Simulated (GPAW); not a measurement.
Consider Ag3SI (R32).

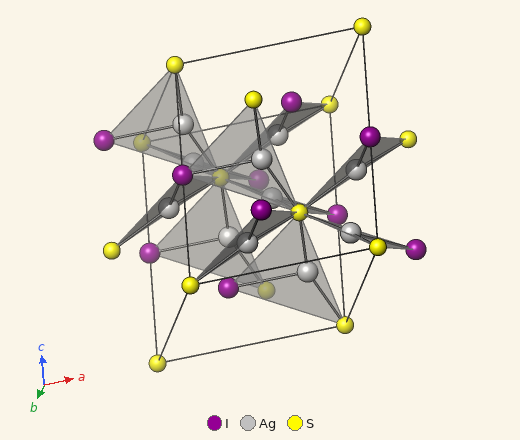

The structure (iodine purple, silver light grey, sulfur yellow). Bonds to atoms that aren't drawn are left out. Some periodic images of atoms are drawn too.

```xyz
5
Lattice="3.5658 2.0587 2.8350 -3.5658 2.0587 2.8350 0.0000 -4.1174 2.8350" Properties=species:S:1:pos:R:3 pbc="T T T"
I     0.0000    0.0000    4.2525
Ag   -1.5046    2.6061    4.2525
Ag    3.0093    0.0000    4.2525
Ag   -1.5046   -2.6061    4.2525
S     0.0000    0.0000    0.0000
```

Absorber: atom 5, with 6 Ag at 2.56 Å (6-fold, site symmetry 32). Method: GPAW, LDA, excited-electron core hole (neutral cell), 10-atom cell with 7.0 Å between holes, 4×4×4 k points, dipole transitions, Gaussian full width 0.9 eV up to 4 eV, rising linearly to 3.5 eV at 25 eV.

Where do the maxima of the S K edge fall?

Main maxima up to 24 eV above the zero (height): 1.7 eV (2.25), 2.6 eV (2.23), 6.9 eV (1.03), 11.4 eV (1.11) and 19.1 eV (0.87). A K edge sees empty p states on the absorber. The total-energy difference is 2474.54 eV. One term is added: -16.82 eV, since the hole is spin-paired here and a spin-polarised one costs that much less in the free atom (computed apart). The photon energy is then 2457.72 eV. The functional leaves an error in such absolute values: in the free atom LDA prices this hole 9.1 eV below PBE (computed apart), and PBE is itself good to a few eV.

The S K spectrum (energy from the lowest empty level; intensity scaled to a mean of 1 over the first 20 eV; polarised curves are means over the symmetry-equivalent atoms):

| E (eV) | isotropic | ε ⊥ c | ε ∥ c |
| --- | --- | --- | --- |
| -2.0 | 0.00 | 0.00 | 0.00 |
| -0.5 | 0.04 | 0.04 | 0.04 |
| 1.0 | 1.75 | 1.98 | 1.30 |
| 2.5 | 2.21 | 2.07 | 2.48 |
| 4.0 | 1.19 | 1.15 | 1.27 |
| 5.5 | 0.64 | 0.56 | 0.79 |
| 7.0 | 1.03 | 1.15 | 0.79 |
| 8.5 | 0.86 | 0.89 | 0.81 |
| 10.0 | 0.81 | 0.82 | 0.78 |
| 11.5 | 1.11 | 1.10 | 1.15 |
| 13.0 | 0.77 | 0.72 | 0.88 |
| 14.5 | 0.61 | 0.58 | 0.68 |
| 16.0 | 0.66 | 0.64 | 0.69 |
| 17.5 | 0.81 | 0.83 | 0.76 |
| 19.0 | 0.87 | 0.90 | 0.83 |
| 20.5 | 0.84 | 0.83 | 0.86 |
| 22.0 | 0.80 | 0.78 | 0.85 |
| 23.5 | 0.85 | 0.82 | 0.91 |
| 25.0 | 0.87 | 0.88 | 0.86 |
| 26.5 | 0.95 | 1.02 | 0.80 |
| 28.0 | 1.05 | 1.15 | 0.85 |
| 29.5 | 1.07 | 1.11 | 0.98 |
| 31.0 | 0.97 | 0.91 | 1.10 |

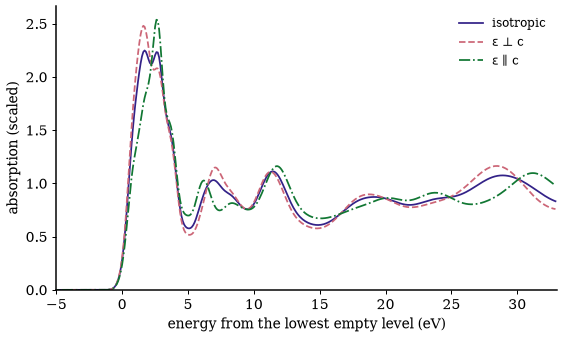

The S K edge.

The unit cell's mesh shows no gap over 0.35 eV. That is right for a metallic compound; for a small-gap or correlated insulator it would be the fault of the functional or of the assumed magnetic order, and the hole would be screened too well. The mesh is coarse (0.27 Å⁻¹ between points), so small maxima may be mesh ripples. The structure is a computed Materials Project entry and may be a hypothetical form.

Run times and hardware (GPAW, LDA, Ag3SI, cutoff 430 eV), all on 4 MPI ranks of AMD EPYC 9R14 (Zen 4), shared host:

| run | atoms | k-mesh | spectrum's k-mesh | empty bands | core hole | wall time |
| --- | --- | --- | --- | --- | --- | --- |
| SCF | 5 | 5×5×5 | – | – | – | 7.4 s |
| core-level spectrum | 10 | 3×3×3 | 4×4×4 | 151 | XCH | 61 s |

[Banner, clock and machine lines of the logs are left out without a mark of their own.]

[Logs are printed without paths, hosts, clocks, repeated set-up lines and the standing remarks that a program may print on its own settings, such as how far it seeks lower states.]

[Hosts, paths, dates, database ids (printed as entryN), source tags and the programs' standing remarks are cut or masked in the printed files.]

[Lists of maxima count a maximum above −3 eV only where it reaches 4 % of the highest in the window and stands out from its surroundings by 2 % of it (1.5 % where it reaches 55 %); shoulders and weaker maxima are passed over, and of the rest the first, up to two pre-edge ones and the few strongest are named.]
